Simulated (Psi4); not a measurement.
# CH3N (methanimine), step by step

Aim: a structure relaxation (HF-3c/MINIX), then vibrational wavenumbers, then a single-point energy (FNO-CCSD(T)/cc-pVTZ) of CH3N (methanimine). 

The results are computed with Psi4 1.11.

**Experimental background.**

From NIST CCCBDB, for the gas: dipole moment 2 D.

How close the calculation comes is told at the end.

**1. The system as given**

The species is CH3N (5 atoms), typed as a singlet with charge 0. SMILES: `C=N`. The coordinates come from a PBE0-D4/def2-TZVP relaxation. The run starts from this shape.

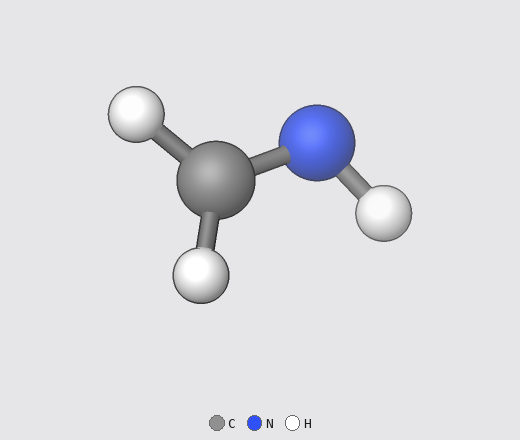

Viewed from a chosen angle; carbon grey, nitrogen blue, hydrogen white.

**2. A structure relaxation at HF-3c/MINIX (density fitting) (run 1)**

File input.in:

```
memory 1600 mb

molecule m {
  C     -0.037200    -0.386500     0.038000
  N      0.623200     0.654300    -0.225900
  H     -1.090200    -0.400600     0.342700
  H      0.457500    -1.356900    -0.036200
  H      0.046700     1.489800    -0.118600
  units angstrom
  symmetry c1
}

set geom_maxiter 60

energy_value, wavefunction = optimize("hf-3c", return_wfn=True)
```

Command:

```bash
$ psi4 -n 1 input.in input.out
```

input.out:

```text
Psi4 1.11 release

gradient() will perform analytic gradient computation.

   => Loading Basis Set <=

    Name: MINIX
    Role: ORBITAL
    Keyword: BASIS

   => HF3C: Empirical Dispersion <=

        s6 =       1.000000
        s8 =       0.877700
        a1 =       0.417100
        a2 =       2.914900

         ---------------------------------------------------------
                                   SCF
                              RHF Reference
                        1 Threads,   1525 MiB Core
         ---------------------------------------------------------

  ==> Geometry <==

    Molecular point group: c1
    Full point group: C1

    Geometry (in Angstrom), charge = 0, multiplicity = 1:

[... 94 lines left out ...]
   @DF-RHF iter SAD:   -92.04674551820845   -9.20467e+01   0.00000e+00
[... 40 lines left out ...]
    Two-Electron Energy =                  64.8380308211937404
[... 241 lines left out ...]
   @DF-RHF iter   6:   -93.38827566003982   -1.98770e-09   8.95288e-07 DIIS
[... 128 lines left out ...]
	   Step    Total Energy     Delta E     Max Force     RMS Force      Max Disp      RMS Disp
[... 98 lines left out ...]
    One-Electron Energy =                -191.1616097163905579
[... 189 lines left out ...]
   @DF-RHF iter   5:   -93.38842832400555   -5.04770e-11   1.48776e-07 DIIS
[... 143 lines left out ...]
	  Convergence Criteria     1.00e-06 *    3.00e-04 *             o    1.20e-03 *             o
[... 4 lines left out ...]
Next Geometry in Ang
	Fragment 1 (Ang)

	    C  -0.2993572883  -0.5351922540   0.1239888958
	    N   0.3539972566   0.5091059847  -0.1380485025
	    H  -1.3491243425  -0.5702885676   0.4293546320
	    H   0.1922311155  -1.5065076161   0.0509071391
	    H  -0.1967668295   1.3750692551  -0.0402590975

    Final optimized geometry and variables:
    Molecular point group: c1
    Full point group: C1

    Geometry (in Angstrom), charge = 0, multiplicity = 1:

    C           -0.299338373144    -0.535230939215     0.124121633284
    N            0.353942024838     0.509175353696    -0.138022965110
    H           -1.349145438521    -0.570284620845     0.429330374826
    H            0.192250744214    -1.506614180544     0.050835133489
    H           -0.196729045659     1.375141188871    -0.040321109576

    Psi4 run time: 0:00:04.38

[set-up sections that repeat, and orbital energies of the middle runs, are left out above]
```

On the terminal:

```text
Optimizer: Optimization complete!
```

Run time: 6 s. Hardware: 1 thread of Intel Xeon Platinum 8259CL at 2.50GHz (Skylake/Cascade Lake), shared host; peak memory 0.21 GiB.

The path in brief:

| step | energy from the first frame kept (eV) | largest force (eV/Å) |
| --- | --- | --- |
| 0 | 0.0000 | 0.7034 |
| 1 | -0.0077 | 0.4787 |
| 2 | -0.0118 | 0.0413 |
| 3 | -0.0118 | 0.0088 |

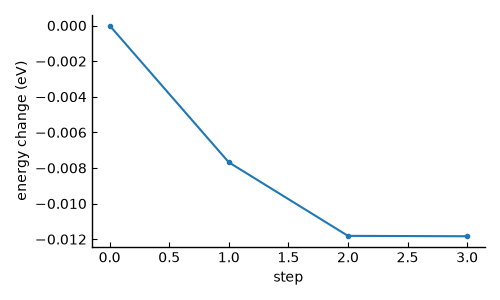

Energy along the run.

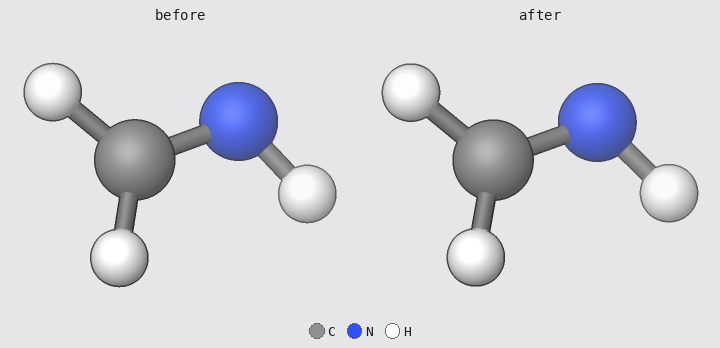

Before and after, at one scale.

After the run. Bond lengths: C1–N2 1.259 Å, C1–H3 1.094 Å, C1–H4 1.091 Å, N2–H5 1.031 Å. Angles: C1–N2–H5 113.6°, N2–C1–H3 125.6°, N2–C1–H4 119.4°, H3–C1–H4 115.0°.

**3. The harmonic vibrations at HF-3c/MINIX (density fitting) (run 2)**

File calc.in:

```
memory 1600 mb

molecule {
  C
  N 1 R2
  H 1 R3 2 A3
  H 1 R4 3 A4 2 D4
  H 2 R5 1 A5 4 D5

  R2 = 1.259476
  R3 = 1.093835
  A3 = 125.62411
  R4 = 1.091153
  A4 = 114.99881
  D4 = -179.99294
  R5 = 1.030864
  A5 = 113.56496
  D5 = 179.99619
}

set globals {
  t 600.0
  rotational_symmetry_number 1
}

e_tot, wfn = frequency("hf-3c", return_wfn=True)
```

Command:

```bash
$ psi4 -i calc.in -o calc.out -n 1
```

calc.out:

```text
Psi4 1.11 release

gradient() will perform analytic gradient computation.

   => Loading Basis Set <=

    Name: MINIX
    Role: ORBITAL
    Keyword: BASIS

   => HF3C: Empirical Dispersion <=

        s6 =       1.000000
        s8 =       0.877700
        a1 =       0.417100
        a2 =       2.914900

         ---------------------------------------------------------
                                   SCF
                              RHF Reference
                        1 Threads,   1525 MiB Core
         ---------------------------------------------------------

  ==> Geometry <==

    Molecular point group: c1
    Full point group: C1

    Geometry (in Angstrom), charge = 0, multiplicity = 1:

[... 92 lines left out ...]
                           Total Energy        Delta E     RMS |[F,P]|
[... 8 lines left out ...]
   @DF-RHF iter   7:   -93.38842832403003   -6.54525e-09   7.67738e-07 DIIS
[... 32 lines left out ...]
    One-Electron Energy =                -191.1594890301894054
[... 212 lines left out ...]
   @DF-RHF iter   1:   -93.34675278404545   -1.30815e+00   1.90532e-02 DIIS/ADIIS
[... 7 lines left out ...]
   @DF-RHF iter   9:   -93.38842832416478   -5.49960e-12   1.74408e-08 DIIS
[... 32 lines left out ...]
    Total Energy =                        -93.3884283241648347
[... 227 lines left out ...]
    Translational S                         39.505 [cal/(mol K)]      165.290 [J/(mol K)]       0.06295546 [mEh/K] (mol. weight = 29.0265 [u], P = 101325.00 [Pa])
[... 49 lines left out ...]
  Gibbs free energy, G = H - T * S
    Electronic contrib to G beyond E_e       0.000 [kcal/mol]        0.000 [kJ/mol]       0.00000000 [Eh]
    Translational contrib to G             -20.722 [kcal/mol]      -86.702 [kJ/mol]      -0.03302306 [Eh]
    Rotational contrib to G                -10.248 [kcal/mol]      -42.877 [kJ/mol]      -0.01633096 [Eh]
    Vibrational contrib to G                28.172 [kcal/mol]      117.874 [kJ/mol]       0.04489571 [Eh]
  Correction G                              -2.798 [kcal/mol]      -11.705 [kJ/mol]      -0.00445832 [Eh]
  Total G, Gibbs energy at  600.00 [K]                                                  -93.39288664 [Eh]
  *** Absolute Gibbs energy, not a free energy of formation ***

    Psi4 run time: 0:00:03.67
```

Run time: 5.4 s. Hardware: 1 thread of Intel Xeon Platinum 8259CL at 2.50GHz (Skylake/Cascade Lake), shared host; peak memory 0.22 GiB.

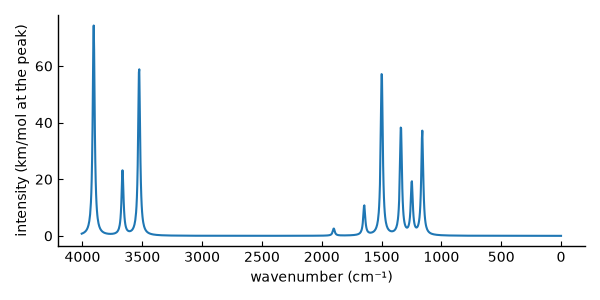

Harmonic infrared spectrum, unscaled, lines broadened by 10 cm⁻¹.

**4. A single-point energy at FNO-CCSD(T)/cc-pVTZ (run 3)**

File calc.inp:

```
memory 1600 MB

molecule mol {
  0 1
  C
  N 1 R2
  H 1 R3 2 A3
  H 1 R4 3 A4 2 D4
  H 2 R5 1 A5 4 D5

  R2 = 1.259476
  R3 = 1.093835
  A3 = 125.62411
  R4 = 1.091153
  A4 = 114.99881
  D4 = -179.99294
  R5 = 1.030864
  A5 = 113.56496
  D5 = 179.99619
  units angstrom
  symmetry c1
}

set basis cc-pVTZ
set scf_type pk
set freeze_core true

energy("fno-ccsd(t)")
```

Command:

```bash
$ psi4 -n 1 calc.inp calc.out
```

calc.out:

```text
Psi4 1.11 release

   => Loading Basis Set <=

    Name: CC-PVTZ
    Role: ORBITAL
    Keyword: BASIS

         ---------------------------------------------------------
                                   SCF
                              RHF Reference
                        1 Threads,   1525 MiB Core
         ---------------------------------------------------------

  ==> Geometry <==

    Molecular point group: c1
    Full point group: C1

    Geometry (in Angstrom), charge = 0, multiplicity = 1:

[... 90 lines left out ...]
   @RHF iter   3:   -94.06637793830343   -1.84313e-02   3.27493e-04 ADIIS/DIIS
[... 7 lines left out ...]
   @RHF iter  11:   -94.06724878388334   -1.62004e-11   5.53211e-09 DIIS
[... 50 lines left out ...]
 Dipole X            :         -0.0000598            0.0000534           -0.0000064
[... 51 lines left out ...]
      * MP2 total energy:                    -94.437935888681
[... 114 lines left out ...]
      * MP2 total energy:                    -94.437935888681
[... 9 lines left out ...]
      * MP3 total energy:                    -94.452340064300
[... 9 lines left out ...]
      * CCSD total energy:                   -94.455382613228
[... 19 lines left out ...]
        Using low-memory algorithm.

        num_threads:                      1
        available memory:        1525.88 mb
        memory requirements:        5.02 mb

        Number of abc combinations: 142880

        Computing (T) correction...

        % complete  total time
              10.0         1 s
              20.0         2 s
              30.0         3 s
              40.0         3 s
              50.0         4 s
              60.0         5 s
              70.0         6 s
              80.0         6 s
              90.0         7 s

        (T) energy                            -0.016530724600

        CCSD(T) correlation energy            -0.404664553944
      * CCSD(T) total energy                 -94.471913337827

	total time  =          8 seconds =       0.13 minutes

    Psi4 run time: 0:00:31.89
```

Wall time 34 s (1 thread of Intel Xeon Platinum 8259CL at 2.50GHz (Skylake/Cascade Lake), shared host); peak memory 1 GiB.

**5. What came out**

```
                                                                  quantity             value
                               run 1, HF-3c/MINIX: total energy at the end      -93.38843 Eh
                                         run 1, HF-3c/MINIX: dipole moment            1.94 D
                                           run 1, HF-3c/MINIX: HOMO energy         -10.92 eV
                                           run 1, HF-3c/MINIX: LUMO energy           6.27 eV
                                         run 1, HF-3c/MINIX: HOMO–LUMO gap          17.19 eV
                            run 2, HF-3c/MINIX: lowest harmonic wavenumber         1160 cm⁻¹
                           run 2, HF-3c/MINIX: highest harmonic wavenumber         3906 cm⁻¹
                                     run 2, HF-3c/MINIX: zero-point energy      118.9 kJ/mol
run 2, HF-3c/MINIX: ideal-gas entropy at 600 K (symmetry number 1 as used)  61.4 cal/(mol K)
                                  run 3, FNO-CCSD(T)/cc-pVTZ: total energy      -94.47191 Eh
           run 3, FNO-CCSD(T)/cc-pVTZ: HOMO energy (Hartree–Fock orbitals)         -11.54 eV
           run 3, FNO-CCSD(T)/cc-pVTZ: LUMO energy (Hartree–Fock orbitals)           3.97 eV
         run 3, FNO-CCSD(T)/cc-pVTZ: HOMO–LUMO gap (Hartree–Fock orbitals)          15.51 eV
   run 3, FNO-CCSD(T)/cc-pVTZ: correlation energy (2 core orbitals frozen)        -404.7 mEh
                                run 3, FNO-CCSD(T)/cc-pVTZ: (T) correction        -16.53 mEh
                                 run 3, FNO-CCSD(T)/cc-pVTZ: T1 diagnostic             0.012
```

The optimisation (run 1, HF-3c/MINIX) took 4 steps and changed the energy by -0.012 eV. All 9 modes are real, so the shape is a minimum at this level. At HF-3c/MINIX: The measured dipole moment is 2.00 D (NIST CCCBDB); the computed value is 0.06 D (3 %) too low. The triples (run 3, FNO-CCSD(T)/cc-pVTZ) make up 4.1 % of the correlation energy.
